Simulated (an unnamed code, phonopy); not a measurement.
## KI: B_T against temperature, fitted and tested on a withheld row

System: KI, 1 K and 1 I in the cell, space group Fm-3m. Cell as run: a = 4.821, b = 4.821, c = 4.821 Å, angles 60.0, 60.0, 60.0°, 2 atoms. From the study “Quasi-harmonic thermodynamics of KI (Fm-3m)”.

Method: DFT LDA, scalar-relativistic, plane waves, PAW (unnamed code).

Phonopy-qha, vinet fit of F(V) at each temperature.

Computed values, one withheld:

| temperature (K) | B_T (GPa) |
| --- | --- |
| 75 | 15.28 |
| 100 | 15.06 |
| 125 | 14.83 |
| 150 | 14.60 |
| 175 | 14.36 |
| 200 | 14.12 |
| 225 | 13.88 |
| 250 | 13.63 |
| 275 | 13.38 |
| 300 | 13.12 |
| 325 | 12.86 |
| 350 | 12.60 |
| 375 | 12.33 |
| 400 | 12.06 |
| 425 | 11.79 |
| 450 | ? |
| 475 | 11.23 |

Choose a law, fit it, and give the withheld B_T (temperature = 450 K).

**Law.** Once most modes are excited, both the growth of the volume and the vibrations' own part of the curvature go almost in proportion to T, so B_T is close to a straight line. Only rows from 300 K up are used. In symbols, B_T = c0 + c1 τ, τ = T/100 K, with B_T in GPa.

**Fit.** Least squares on 7 rows: the means are 3.78571 for τ and 12.2843 for the value; the sums about the means are Sxx = 2.17857 and Sxy = -2.35107. So c1 = Sxy/Sxx = -1.0792 and c0 = 12.2843 − c1 × 3.78571 = 16.3698.

| temperature (K) | τ | computed | fit | computed − fit |
| --- | --- | --- | --- | --- |
| 300 | 3 | 13.12 | 13.132 | -0.012 |
| 325 | 3.25 | 12.86 | 12.862 | -0.002 |
| 350 | 3.5 | 12.60 | 12.593 | 0.007 |
| 375 | 3.75 | 12.33 | 12.323 | 0.007 |
| 400 | 4 | 12.06 | 12.053 | 0.007 |
| 425 | 4.25 | 11.79 | 11.783 | 0.007 |
| 475 | 4.75 | 11.23 | 11.244 | -0.014 |

The modulus falls by 1.08 GPa for each 100 K, 8.2 % of its value at 300 K.

**Prediction.** At temperature = 450 K, τ = 4.5, so the law predicts 11.513 GPa. The computed value is 11.51 GPa, within one unit of its last digit of the prediction. The row lies between fitted rows, so this is an interpolation. The miss is of the size of the rounding of the printed values.

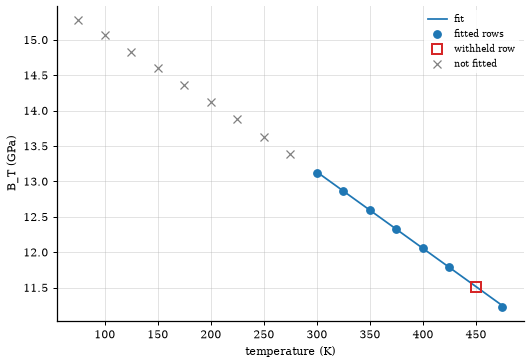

The rows, the fitted law and the withheld row.

Measured cost of this study's runs, whether or not they are used above (unnamed code, LDA, KI, 2 atoms), all on 4 threads of Arm Neoverse V2, shared host:

| run | k-mesh | cutoff | q-mesh | runs | wall time |
| --- | --- | --- | --- | --- | --- |
| SCF | 4×4×4 | 420 eV | – | 1 | 0.37 s |
| cell relaxation | 6×6×6 | 420 eV | – | 2 | 0.94 to 2.4 s each |
| cell relaxation | 8×8×8 | 420 eV | – | 1 | 2.5 s |
| cell relaxation | 8×8×8 | 550 eV | – | 1 | 1.8 s |
| DFPT phonons and thermal expansion | 8×8×8 | 550 eV | 4×4×4 | 1 | 26 min |

[Hosts, paths, dates, database ids (printed as entryN), source tags and the programs' standing remarks are cut or masked in the printed files.]

[A step with changed settings may run another functional than the one named; its input shows which.]

[Pressures of single members of a volume series are the stress at the run's cutoff; with an incomplete basis they can lie off −dE/dV of the same runs, and they are not shown converged.]
